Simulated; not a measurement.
**HfO2 (P2_1/c): V_O (site 1), q = +2**

Wanted: the geometry of V_O (site 1) at charge +2 in HfO2 (P2_1/c), and the states that it brings. We take a cell of 96 host atoms with 1 O taken out.

Program: an electronic-structure code. Level of theory: plane-wave PAW DFT, r2SCAN; relaxation and single points of a defect supercell at fixed charge in a uniform background. Results are calculated unless marked as measured.

## Step 1: The structure

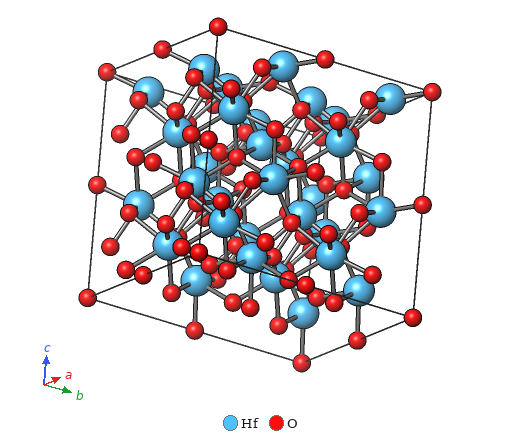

The starting structure, seen from a free direction (hafnium blue, oxygen red). Bonds to atoms that aren't drawn are left out. Some periodic images of atoms are drawn too.

The cell holds 95 atoms: 32 Hf and 63 O. Its edges and angles: a = 10.229 Å, b = 10.363 Å, c = 10.593 Å, α = 90.0°, β = 99.5°, γ = 90.0°. It derives from HfO2 (space group P2_1/c). Nearest the centre at fractional (0.535, 0.583, 0.422): Hf73 at 2.04 Å, Hf2 at 2.05 Å, Hf87 at 2.14 Å, O90 at 2.53 Å, O22 at 2.57 Å, O92 at 2.79 Å, O81 at 2.79 Å, O11 at 2.83 Å. The cell carries charge +2.

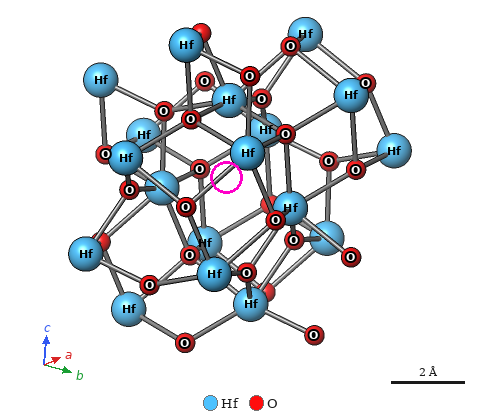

The atoms within 5 Å of the centre. A ring marks the centre wherever it is empty.

Known beforehand: the electronic dielectric constant, principal values (4.69, 5.07, 5.10), and the static one, principal values (14.94, 18.84, 20.97), from a response run on this crystal (DFPT, PBEsol) at that run's own cell.

The cell's shortest repeat is 10.2 Å.

## Step 2: Relaxation, r2SCAN

Each atom starts 0.05 Å or so off its site in a random direction. Forces are taken at one point at (¼, ¼, ¼). The cell holds 2 electrons fewer than the neutral one, with a uniform background that keeps it neutral on the whole.

Input file qp2.relax/input.yaml:

```yaml
crystal:
  lattice:
    - [10.2294522, 0.0, 0.00878038]
    - [0.0, 10.36262891, 0.0]
    - [-1.75043947, 0.0, 10.44767384]
  atoms:
    - { symbol: Hf, position: [0.13808868, 0.22908634, 0.35413073] }
    - { symbol: Hf, position: [0.36191132, 0.47908634, 0.39586927] }
    - { symbol: Hf, position: [0.36191132, 0.27091366, 0.14586927] }
[... 1 atom line left out ...]
    - { symbol: O, position: [0.22399851, 0.37118579, 0.48921099] }
[... 2 atom lines left out ...]
    - { symbol: O, position: [0.22399851, 0.37881421, 0.23921099] }
[... 1 atom line left out ...]
    - { symbol: O, position: [0.46502867, 0.41673775, 0.07786842] }
    - { symbol: O, position: [0.46502867, 0.33326225, 0.32786842] }
[... 3 atom lines left out ...]
    - { symbol: Hf, position: [0.36191132, 0.27091366, 0.64586927] }
[... 6 atom lines left out ...]
    - { symbol: O, position: [0.46502867, 0.41673775, 0.57786842] }
[... 2 atom lines left out ...]
    - { symbol: Hf, position: [0.13808868, 0.72908634, 0.35413073] }
    - { symbol: Hf, position: [0.36191132, 0.97908634, 0.39586927] }
    - { symbol: Hf, position: [0.36191132, 0.77091366, 0.14586927] }
    - { symbol: Hf, position: [0.13808868, 0.52091366, 0.10413073] }
    - { symbol: O, position: [0.22399851, 0.87118579, 0.48921099] }
    - { symbol: O, position: [0.27600149, 0.62118579, 0.26078901] }
    - { symbol: O, position: [0.27600149, 0.62881421, 0.01078901] }
    - { symbol: O, position: [0.22399851, 0.87881421, 0.23921099] }
[... 1 atom line left out ...]
    - { symbol: O, position: [0.46502867, 0.91673775, 0.07786842] }
    - { symbol: O, position: [0.46502867, 0.83326225, 0.32786842] }
[... 3 atom lines left out ...]
    - { symbol: Hf, position: [0.36191132, 0.77091366, 0.64586927] }
    - { symbol: Hf, position: [0.13808868, 0.52091366, 0.60413073] }
[... 1 atom line left out ...]
    - { symbol: O, position: [0.27600149, 0.62118579, 0.76078901] }
    - { symbol: O, position: [0.27600149, 0.62881421, 0.51078901] }
[... 2 atom lines left out ...]
    - { symbol: O, position: [0.46502867, 0.91673775, 0.57786842] }
[... 2 atom lines left out ...]
    - { symbol: Hf, position: [0.63808868, 0.22908634, 0.35413073] }
    - { symbol: Hf, position: [0.86191132, 0.47908634, 0.39586927] }
[... 2 atom lines left out ...]
    - { symbol: O, position: [0.72399851, 0.37118579, 0.48921099] }
[... 2 atom lines left out ...]
    - { symbol: O, position: [0.72399851, 0.37881421, 0.23921099] }
[... 6 atom lines left out ...]
    - { symbol: Hf, position: [0.86191132, 0.27091366, 0.64586927] }
    - { symbol: Hf, position: [0.63808868, 0.02091366, 0.60413073] }
[... 3 atom lines left out ...]
    - { symbol: O, position: [0.72399851, 0.37881421, 0.73921099] }
    - { symbol: O, position: [0.53497133, 0.16673775, 0.67213158] }
    - { symbol: O, position: [0.96502867, 0.41673775, 0.57786842] }
[... 2 atom lines left out ...]
    - { symbol: Hf, position: [0.63808868, 0.72908634, 0.35413073] }
[... 2 atom lines left out ...]
    - { symbol: Hf, position: [0.63808868, 0.52091366, 0.10413073] }
    - { symbol: O, position: [0.72399851, 0.87118579, 0.48921099] }
    - { symbol: O, position: [0.77600149, 0.62118579, 0.26078901] }
[... 1 atom line left out ...]
    - { symbol: O, position: [0.72399851, 0.87881421, 0.23921099] }
    - { symbol: O, position: [0.53497133, 0.66673775, 0.17213158] }
[... 2 atom lines left out ...]
    - { symbol: Hf, position: [0.63808868, 0.72908634, 0.85413073] }
[... 1 atom line left out ...]
    - { symbol: Hf, position: [0.86191132, 0.77091366, 0.64586927] }
    - { symbol: Hf, position: [0.63808868, 0.52091366, 0.60413073] }
[... 1 atom line left out ...]
    - { symbol: O, position: [0.77600149, 0.62118579, 0.76078901] }
    - { symbol: O, position: [0.77600149, 0.62881421, 0.51078901] }
    - { symbol: O, position: [0.72399851, 0.87881421, 0.73921099] }
    - { symbol: O, position: [0.53497133, 0.66673775, 0.67213158] }
[... 2 atom lines left out ...]
    - { symbol: O, position: [0.53497133, 0.58326225, 0.92213158] }
  host:
    repeats: [2, 2, 2]
    atoms:
      - { symbol: Hf, position: [0.27617736, 0.45817268, 0.70826145] }
      - { symbol: Hf, position: [0.72382264, 0.95817268, 0.79173855] }
      # ... 10 more atoms of the perfect host
total_charge: 2
basis:
  ecutwfc: 500
  xc_grid: 2
hamiltonian:
  xc: r2scan
  pseudopotentials: { kind: paw, paw: { folder: soft_1 } }
kpoints:
  mp_grid: { grid: [1, 1, 1], shift: [0.25, 0.25, 0.25] }
scf:
  occupations: { method: fixed }
  max_iter: 80
output:
  forces: true
  charged_corrections:
    epsilon: [[5.04, 0.0, 0.14], [0.0, 5.07, 0.0], [0.14, 0.0, 4.75]]
    static_epsilon: [[20.65, 0.0, 1.35], [0.0, 18.84, 0.0], [1.35, 0.0, 15.26]]
    defect_position: [0.534971, 0.583262, 0.422132]
relax:
  f_tol: 0.02
  max_steps: 80
  random_displacement: { amplitude: 0.05, seed: 2975 }
checkpoint:
  write: "../qp2.relax.run"
  compress: false
  write_wavefunctions: true
  write_every: 100000
```

Command:

```
dft run input.yaml --threads 10 --pin off --max-ram 37683MiB --backend cuda --events-out ev --progress --plain --runs-dir out
```

Numbers of over 12 decimals in the logs are rounded to 6 here.

The program printed:

```text
[... repeated set-up lines and file paths are left out, and long positions are rounded to six places ...]
Engine: dft, x86_64-unknown-linux-gnu
Pseudopotentials: kind: paw
Pseudopotential: Hf, paw, valence charge 26, recommended cutoff 500 eV (meta_gga), soft_1/Hf.paw
Pseudopotential: O, paw, valence charge 6, recommended cutoff 500 eV (meta_gga), soft_1/O.paw
Functional definition: r2SCAN
  parameter k0 = 0.174
  parameter k1 = 0.065
  parameter a1 = 4.9479
  exchange = r2scan_x(k0 = k0, k1 = k1, a1 = a1)
  correlation = r2scan_c
device memory: the entry about to start is reckoned to put 7.3 GiB on a device that reports 78.6 GiB free
GPU FFT provider: cuFFT
GPU libraries: cuBLAS 13.8.2, cuFFT 12.4.0, cuSOLVER 12.3.4
Crystal: 95 atoms, lattice volume = 1107.655 Å³
Basis set: ecut = 500 eV, 28081 PW (Γ), exchange–correlation on 150×160×160 points (8 copies of the dense FFT grid, shifted against one another)
Bands: 725, of which v1, the nominal top of the filled ones, is band 604 counted from 1 (603 counted from 0)
Symmetry: 1 space group operations
k-points: 1
Non-local potential: Hf, projectors of the file, l = 0: 3, l = 1: 2, l = 2: 2, l = 3: 3
Non-local potential: O, projectors of the file, l = 0: 2, l = 1: 2, l = 2: 1
PAW form: soft (Blöchl's): semilocal exchange-correlation on the pseudo side does not see the compensation charge
PAW frozen core: Hf, regenerated for the run's functional (the file was generated under x = pbe(κ = 0.804, μ = 0.219515), c = pbe(β = 0.066725))
PAW frozen core: O, regenerated for the run's functional (the file was generated under x = pbe(κ = 0.804, μ = 0.219515), c = pbe(β = 0.066725))
PAW one-centre angular grid: Hf, 974 points (default); XC on 224 Gauss nodes
PAW one-centre angular grid: O, 302 points (default); XC on 160 Gauss nodes
Initial density: superposition of atomic densities (chi_scale 0.1, normalization cell, long waves kept (reshape's long-wave potential 0.29 eV rms))
Initial wavefunctions: pseudopotential atomic-orbital guess
GPU buffer pool allocated for 480000 grid points (all kernels)
GPU transforms: local potential: pruned to the plane-wave sphere, on 75×75×80; band sums: pruned to the plane-wave sphere, on 75×80×80
Functional: x = r2scan, c = r2scan; τ floored in thin density (d = 2e-4 eV/Å³)
SCF iter   1: F=—  HF=-539540.308635 eV  |F-HF|=—  |Δ(HF+E_count)|=         —  Δρ=9.56e-2  dr2=8.24e1  dr2_τ=5.12e0  ethr=3.10e-3  ⟨swp⟩=5.0  Hψ=1949  notcnv=0  defer=116
preconditioner: auto → Resta (q_TF=auto, 2.768 Å⁻¹)  ε∞=4.5  [insulator: Δε(μ)=1.478 eV  Ē_g=20.161 eV  n_scr=410 (ndim 8)  ℏωp=37.7 eV  f_vac=0.011  ε∞_Penn≈4.5]
SCF iter   2: F=—  HF=-539526.774979 eV  |F-HF|=—  |Δ(HF+E_count)|=    1.35e1  Δρ=4.65e-2  dr2=2.21e1  dr2_τ=1.47e0  ethr=3.10e-3  ⟨swp⟩=3.0  Hψ=1417  notcnv=0  defer=117
SCF iter   3: F=—  HF=-539524.794061 eV  |F-HF|=—  |Δ(HF+E_count)|=    1.98e0  Δρ=2.40e-2  dr2=5.74e0  dr2_τ=6.00e-1  ethr=1.83e-3  ⟨swp⟩=3.0  Hψ=1090  notcnv=0  defer=119
SCF iter   4: F=—  HF=-539523.331144 eV  |F-HF|=—  |Δ(HF+E_count)|=    1.46e0  Δρ=8.17e-3  dr2=5.28e-1  dr2_τ=3.73e-2  ethr=4.75e-4  ⟨swp⟩=3.0  Hψ=1220  notcnv=0  defer=119
SCF iter   5: F=—  HF=-539523.558454 eV  |F-HF|=—  |Δ(HF+E_count)|=   2.27e-1  Δρ=4.05e-3  dr2=1.72e-1  dr2_τ=2.32e-2  ethr=4.37e-5  ⟨swp⟩=2.0  Hψ=1284  notcnv=0  defer=119
SCF iter   6: F=—  HF=-539523.520398 eV  |F-HF|=—  |Δ(HF+E_count)|=   3.81e-2  Δρ=7.87e-4  dr2=8.19e-3  dr2_τ=6.41e-4  ethr=1.43e-5  ⟨swp⟩=3.0  Hψ=1216  notcnv=0  defer=119
SCF iter   7: F=—  HF=-539523.528585 eV  |F-HF|=—  |Δ(HF+E_count)|=   8.19e-3  Δρ=5.88e-4  dr2=3.31e-3  dr2_τ=3.36e-4  ethr=6.78e-7  ⟨swp⟩=2.0  Hψ=1215  notcnv=0  defer=119
SCF iter   8: F=—  HF=-539523.528481 eV  |F-HF|=—  |Δ(HF+E_count)|=   1.04e-4  Δρ=2.65e-4  dr2=6.91e-4  dr2_τ=7.44e-5  ethr=2.74e-7  ⟨swp⟩=3.0  Hψ=1216  notcnv=0  defer=119
SCF iter   9: F=—  HF=-539523.528026 eV  |F-HF|=—  |Δ(HF+E_count)|=   4.56e-4  Δρ=7.92e-5  dr2=5.43e-5  dr2_τ=6.33e-6  ethr=5.72e-8  ⟨swp⟩=3.0  Hψ=1235  notcnv=0  defer=119
SCF iter  10: F=—  HF=-539523.528053 eV  |F-HF|=—  |Δ(HF+E_count)|=   2.73e-5  Δρ=4.63e-5  dr2=2.01e-5  dr2_τ=2.59e-6  ethr=8.28e-10  ⟨swp⟩=5.0  Hψ=2750  notcnv=0
SCF iter  11: F=-539523.528050 eV  HF=-539523.528051 eV  |F-HF|=2.59e-7  |Δ(HF+E_count)|=   2.30e-6  Δρ=1.16e-5  dr2=1.11e-6  dr2_τ=1.09e-7  ethr=8.28e-10  ⟨swp⟩=4.0  Hψ=2425  notcnv=0
SCF 1 converged in 11 iterations: F = -539523.528050 eV  dr2 = 1.11e-6
  greatest PAW one-centre occupation: 0.999 electrons in one spin orbital (limit 2), on the Hf atom at site 75 (counted from 0), in its partial waves of l = 3
relax step   1: F+E_penalty+E_count = -539523.52805039 eV  Δ(F+E_penalty+E_count) = +0.000e0 eV  max|allowed force component| = 3.621e0 eV/Å  Δτ_max = 0.0000 Å  (11 SCF iters, dr2 threshold 1.00e-5 eV, accepted)
[... the SCF cycles and remarks between the steps are left out from here to the last step ...]
relax step   2: F+E_penalty+E_count = -539527.14836174 eV  Δ(F+E_penalty+E_count) = -3.620e0 eV  max|allowed force component| = 9.903e-1 eV/Å  Δτ_max = 0.1948 Å  (8 SCF iters, dr2 threshold 1.00e-4 eV, accepted)
relax step   3: F+E_penalty+E_count = -539527.87544620 eV  Δ(F+E_penalty+E_count) = -7.271e-1 eV  max|allowed force component| = 2.222e-1 eV/Å  Δτ_max = 0.2000 Å  (7 SCF iters, dr2 threshold 6.13e-5 eV, accepted)
relax step   4: F+E_penalty+E_count = -539527.90974024 eV  Δ(F+E_penalty+E_count) = -3.429e-2 eV  max|allowed force component| = 2.577e-2 eV/Å  Δτ_max = 0.0535 Å  (7 SCF iters, dr2 threshold 3.09e-6 eV, accepted)
SCF iter   1: F=—  HF=-539527.900915 eV  |F-HF|=—  |Δ(HF+E_count)|=         —  Δρ=4.62e-4  dr2=1.39e-3  dr2_τ=1.80e-2  ethr=8.25e-7  ⟨swp⟩=4.0  Hψ=1692  notcnv=0  defer=119
SCF iter   2: F=—  HF=-539527.903243 eV  |F-HF|=—  |Δ(HF+E_count)|=   2.33e-3  Δρ=2.28e-4  dr2=3.09e-4  dr2_τ=3.03e-5  ethr=1.15e-7  ⟨swp⟩=2.0  Hψ=1411  notcnv=0  defer=119
SCF iter   3: F=—  HF=-539527.903273 eV  |F-HF|=—  |Δ(HF+E_count)|=   3.03e-5  Δρ=6.94e-5  dr2=2.62e-5  dr2_τ=3.47e-6  ethr=2.56e-8  ⟨swp⟩=2.0  Hψ=1209  notcnv=0  defer=119
SCF iter   4: F=—  HF=-539527.910093 eV  |F-HF|=—  |Δ(HF+E_count)|=   6.82e-3  Δρ=2.69e-5  dr2=5.90e-6  dr2_τ=7.83e-7  ethr=2.17e-9  ⟨swp⟩=2.0  Hψ=1211  notcnv=0  defer=117
SCF iter   5: F=—  HF=-539527.910091 eV  |F-HF|=—  |Δ(HF+E_count)|=   1.97e-6  Δρ=8.08e-6  dr2=6.18e-7  dr2_τ=9.22e-8  ethr=4.88e-10  ⟨swp⟩=3.0  Hψ=1430  notcnv=0  defer=117
SCF iter   6: F=—  HF=-539527.910091 eV  |F-HF|=—  |Δ(HF+E_count)|=   2.59e-7  Δρ=4.92e-6  dr2=1.89e-7  dr2_τ=1.39e-8  ethr=8.28e-12  ⟨swp⟩=5.0  Hψ=2764  notcnv=0
SCF iter   7: F=-539527.910091 eV  HF=-539527.910091 eV  |F-HF|=2.37e-8  |Δ(HF+E_count)|=   7.63e-8  Δρ=2.77e-6  dr2=6.30e-8  dr2_τ=8.53e-9  ethr=8.28e-12  ⟨swp⟩=4.0  Hψ=2540  notcnv=0
SCF 5 converged in 7 iterations: F = -539527.910091 eV  dr2 = 6.30e-8
relax step   5: F+E_penalty+E_count = -539527.91009080 eV  Δ(F+E_penalty+E_count) = -3.506e-4 eV  max|allowed force component| = 1.580e-2 eV/Å  Δτ_max = 0.0056 Å  (7 SCF iters, accepted)
NSCF: frozen V_eff on 1 k-points
the band table was solved once a step of the walk had ended and its energy, with any forces and stress, was formed, with the checks that follow a solve (3024 applications of the Hamiltonian). They found nothing against the state; [...]
iter 1 solved again at ethr=5.23e-12 eV; its pass at ethr=3.10e-3 eV (dr2=6.32e-8 eV) is discarded
SCF iter   1: F=—  HF=-539527.910091 eV  |F-HF|=—  |Δ(HF+E_count)|=         —  Δρ=2.76e-6  dr2=6.30e-8  dr2_τ=8.53e-9  ethr=5.23e-12  ⟨swp⟩=2.0  Hψ=2616  notcnv=0
SCF iter   2: F=-539527.910091 eV  HF=-539527.910091 eV  |F-HF|=4.19e-9  |Δ(HF+E_count)|=    0.00e0  Δρ=1.04e-6  dr2=1.20e-8  dr2_τ=1.29e-9  ethr=5.21e-12  ⟨swp⟩=4.0  Hψ=2156  notcnv=0
SCF 6 converged in 2 iterations: F = -539527.910091 eV  dr2 = 1.20e-8
NSCF: frozen V_eff on 1 k-points
the band table was solved once a step of the walk had ended and its energy, with any forces and stress, was formed, with the checks that follow a solve (2266 applications of the Hamiltonian). They found nothing against the state; [...]
SCF converged after 2 iterations
Free energy (F): -539527.910091 eV
Harris-Foulkes:  -539527.910091 eV  (|F-HF|=4.19e-9)
Internal energy: -539527.910091 eV  (E = F + TS)
E sigma→0 (E₀):  -539527.910091 eV
Fermi energy:    12.447314 eV
--- Per-component energies (eV) ---
  E_band       = -2375.169256
  E_kinetic    = 23649.883149
  E_local      = -237869.356758  (includes V_loc(G=0)·N_el)
  E_nonlocal   = 5212.373042
  E_hartree    = 113098.986229
  E_xc         = -12538.640509
  E_vxc        = -15413.300034  (∫ρ·V_xc dr)
  E_paw        = -257527.905914  (= ΣΔE_a)
  E_vpaw       = -5005.348568  (= ΣTr[D̂ρ^β])
  E_aug_tail   = 0.019797  (compensation charges beyond the density's cutoff)
  E_vtau       = 852.589292  (kinetic-family band-sum trace: ∫τ·v_τ [+ j·A + Jᵃ·Aᵃ] dr)
  E_ewald      = -173561.546566
  E_core_change = 8.277441  (= ΣΔE_core)
  E_smearing   = -0.000000  (= −TS)
  E_closure    = 0.000000  (closes the sum)
  E_deformation_potential = 44.201071  (in the stress; not in F)
  Σ components = -539527.910091   (vs F -539527.910091, Δ=0.00e0)
--- Forces (eV/Å), atoms counted from 1 ---
  atom   1  Hf     0.00082548     0.00261957    -0.00044020
  atom   2  Hf     0.00567086     0.00717686    -0.00510020
  [... 8 atoms left out ...]
  atom  11  O     -0.00186350     0.00345949    -0.00593417
  [... 10 atoms left out ...]
  atom  22  O     -0.00059078    -0.00214513    -0.00161482
  [... 7 atoms left out ...]
  atom  30  O      0.00291113    -0.00223739     0.00169450
  [... 4 atoms left out ...]
  atom  35  O      0.00551106    -0.00146981     0.00422618
  [... 37 atoms left out ...]
  atom  73  Hf    -0.00900618     0.00544073    -0.01578303
  [... 7 atoms left out ...]
  atom  81  O      0.00368226     0.00076841     0.00841984
  [... 5 atoms left out ...]
  atom  87  Hf     0.00168199     0.00755974     0.00058812
  [... 2 atoms left out ...]
  atom  90  O     -0.00424700    -0.01384948     0.00006244
  [... 1 atom left out ...]
  atom  92  O      0.00221761    -0.00189567    -0.00229303
  [... 3 atoms left out ...]
  max |Σ_I F_I| component: 1.22e-3 eV/Å
--- Charged-cell corrections in eV (Makov–Payne, q = +2.000 e, ε = [[20.650, 0.000, 1.350], [0.000, 18.840, 0.000], [1.350, 0.000, 15.260]]) ---
  F (periodic)     = -539527.910091  (uncorrected; the corrections below are reported, never added to it)
  E_corr1          = +0.434053  (monopole, q²α_M/2ε̄L, of the cell on which ε is isotropic)
  F Makov-Payne    = -539527.476037  (F + E_corr1; no measured alignment; for a localised charge, not one spread in a band: unchecked)
  no potential alignment in this run, which stands beside a crystal: run the host's input off dft write-host-input, and read the two finished runs by dft place-levels (neither reads a slab, a wire or a sheet, whose cell leaves a vacuum)
--- Band table (eV) ---
  k-point 0: bands = ["-49.6831", "-49.6216", "-49.5830", "-49.5707", [... 717 left out ...] "21.7239", "21.7575", "21.7876", "21.8092"]
--- Relaxed structure (5 steps of the walk, 5 accepted, 0 SCFs on fresh bases) ---
  F+E_penalty+E_count = -539527.91009080 eV   max|allowed force component| = 1.580e-2 eV/Å
  atoms:
    - { symbol: Hf, position: [0.135163, 0.223776, 0.352015] }
    - { symbol: Hf, position: [0.340478, 0.470000, 0.391613] }
    [... 8 atoms left out ...]
    - { symbol: O, position: [0.467285, 0.346920, 0.323572] }
    [... 10 atoms left out ...]
    - { symbol: O, position: [0.465640, 0.424722, 0.563195] }
    [... 7 atoms left out ...]
    - { symbol: O, position: [0.275264, 0.617151, 0.262550] }
    [... 4 atoms left out ...]
    - { symbol: O, position: [0.466581, 0.822981, 0.337060] }
    [... 37 atoms left out ...]
    - { symbol: Hf, position: [0.648877, 0.744938, 0.344785] }
    [... 7 atoms left out ...]
    - { symbol: O, position: [0.530541, 0.649702, 0.192443] }
    [... 5 atoms left out ...]
    - { symbol: Hf, position: [0.644077, 0.511393, 0.617516] }
    [... 2 atoms left out ...]
    - { symbol: O, position: [0.740000, 0.626354, 0.499157] }
    [... 1 atom left out ...]
    - { symbol: O, position: [0.534735, 0.663073, 0.667494] }
    [... 3 atoms left out ...]
```

Elapsed: 11 s, on 1 × NVIDIA H100 80GB HBM3 with 10 threads of AMD EPYC 7R13 (Zen 3), shared host; peak memory 2.8 GiB.

Relaxation path:

```csv
step,energy less that of the first step (eV),largest force component (eV/Å)
1,0.0000,3.6211
2,-3.6203,0.9903
3,-4.3474,0.2222
4,-4.3817,0.0258
5,-4.3820,0.0158
```

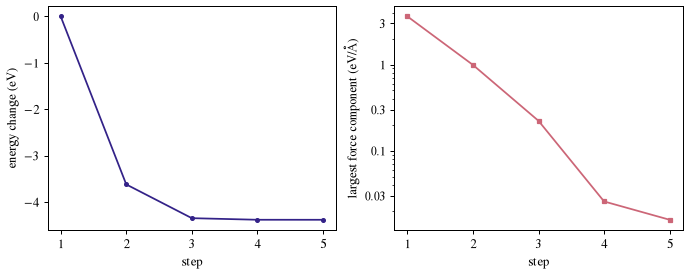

Energy and largest force along the relaxation.

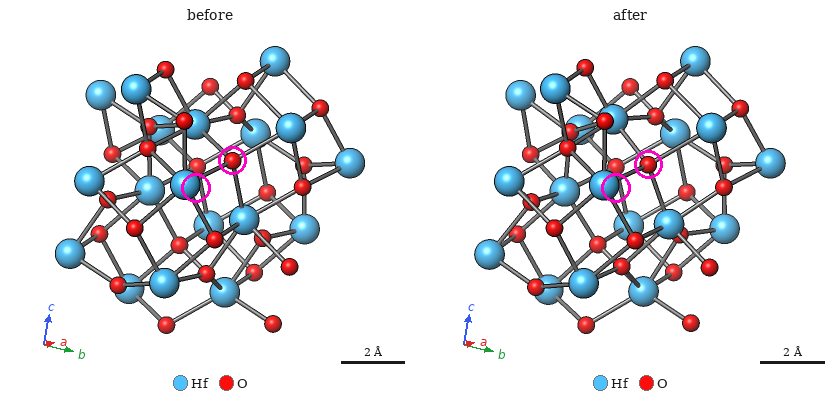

Before and after: the atoms that start within 5 Å of the centre. O90, which moves most, is ringed if it is among them. A ring with no atom in it marks the empty centre.

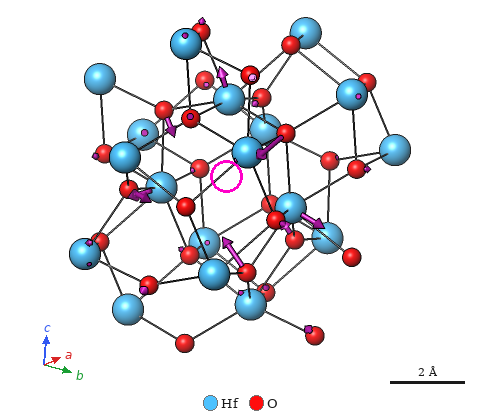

Displacements in the relaxation from the typed sites near the centre, exaggerated, the mean shift taken out; the longest in the cell stands for 0.37 Å. A ring marks the centre wherever it is empty.

The atoms that moved most (Å, from the sites as typed, ahead of the random displacement, the mean shift of all atoms taken out):

```csv
atom,dx,dy,dz,length
O90,-0.349,-0.026,-0.120,0.370
O81,-0.082,-0.177,0.214,0.289
Hf2,-0.213,-0.095,-0.043,0.237
Hf73,0.125,0.164,-0.096,0.227
Hf87,0.036,-0.099,0.141,0.177
O22,0.031,0.082,-0.152,0.175
O11,0.029,0.141,-0.043,0.150
O35,-0.002,-0.107,0.097,0.145
```

The largest force component ends at 0.0158 eV/Å, within the tolerance of 0.02 eV/Å. The energy fell by 4.38 eV, counted from the randomly displaced start.

Neighbours of the ideal centre at the end:

```csv
atom,distance (Å)
O90,2.168
Hf73,2.269
Hf2,2.287
Hf87,2.308
O22,2.405
O81,2.522
O35,2.695
O11,2.707
O92,2.728
```

(Continued in part 2 of 2.)

[Logs are printed without paths, hosts, clocks, repeated set-up lines and the standing remarks that a program may print on its own settings, such as how far it seeks lower states.]

[Hosts, paths, dates, database ids (printed as entryN), source tags and the programs' standing remarks are cut or masked in the printed files.]

[A defect's name tells the site on which it was built; relaxed atoms can leave that site.]

[For some hosts the program warned that the k-mesh of the response run may be too coarse for force constants and the static dielectric constant; such warnings are not shown here.]
